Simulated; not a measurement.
# CaSnF₆ seen along its three axes

CaSnF₆ (space group R3̄, No. 148); a = 5.862 Å and c = 14.613 Å. This is the relaxed structure, by PBEsol.

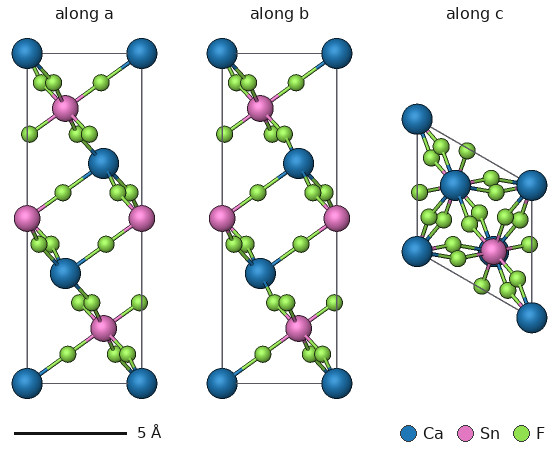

Down c the outline of the cell is a rhombus with angles of 60° and 120°, 5.86 Å on a side. The other two views show the cell's height c = 14.61 Å.

Atoms that lie behind one another merge in such a view: the 34 balls drawn show at 28 places down a, 28 places down b and 24 places down c.

The run says nothing on whether this crystal structure is the stable one.

The run (cell relaxation, PBEsol, CaSnF6, 8 atoms, k-mesh 6×6×6, cutoff 420 eV) took 24 s on 4 threads of Arm Neoverse V2, shared host.
